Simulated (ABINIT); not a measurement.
# Bands of S along high-symmetry lines

S (space group R3̄, No. 148); a = 10.818 Å and c = 4.280 Å. These bands were computed with LDA in ABINIT (a plane-wave cutoff of 571 eV). Dots are the computed points. Zero is the top of the valence band.

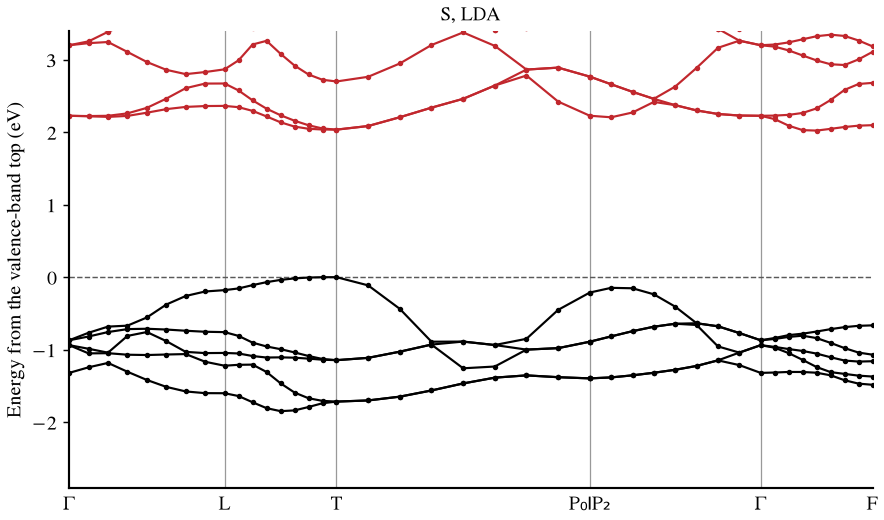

Along this path the valence-band top lies at T and the conduction-band bottom between Γ and F (about 50 % of the way from Γ). That makes an indirect gap of 2.02 eV. Vertical transitions start at 2.04 eV, at T. Another minimum, at T, lies only 13 meV higher. The uppermost set of filled bands, five in number, spans 1.8 eV on these lines. LDA as a rule gives too small a gap, so the measured one is probably larger.

| point | highest filled (eV) | lowest empty (eV) | difference (eV) |
| --- | --- | --- | --- |
| Γ | −0.87 | 2.23 | 3.10 |
| L | −0.18 | 2.36 | 2.54 |
| T | 0.00 | 2.04 | 2.04 |
| P₀ | −0.21 | 2.23 | 2.44 |
| P₂ | −0.21 | 2.23 | 2.44 |
| F | −0.67 | 2.10 | 2.76 |

The underlying crystal structure is not the ambient form of S, or its cell was measured under non-ambient conditions.

Wall times in the study that this comes from, which may hold more runs than are used here (ABINIT, LDA, S, 6 atoms, cutoff 21 Ha), all on 4 MPI ranks of Arm Neoverse V1, shared host:

| run | k-mesh | wall time |
| --- | --- | --- |
| SCF | 6×6×6 | 54 s |
| bands | – | 26 s |

Each time is that of one step. Some steps read the files of earlier runs, which need not all be listed here.
